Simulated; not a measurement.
# LaP₃O₉: crystal structure

LaP₃O₉ (space group C222₁, No. 20), with a = 8.640 Å, b = 11.309 Å and c = 7.421 Å. The picture shows the structure after relaxing cell and atoms with PBEsol.

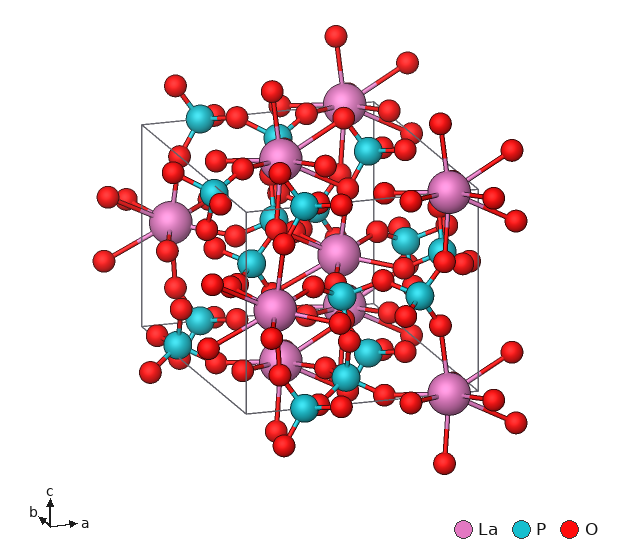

The frame is the conventional cell. Atoms beyond the cell are drawn where they complete the neighbours of those inside.

## Exercises

1. How many O atoms surround each La, and how far away?
2. By how many O atoms is P surrounded, and in which shape?

## Answers

1. Eight O, six at 2.41–2.50 Å and two at 2.72 Å.
2. Four O, at the corners of a distorted tetrahedron, 1.49–1.62 Å away.

The run says nothing on whether this crystal structure is the stable one.

Cost of the run (cell relaxation, PBEsol, LaP3O9, 26 atoms, k-mesh 4×4×4, cutoff 420 eV): 2.7 min of wall time on 4 threads of Arm Neoverse V2, shared host.
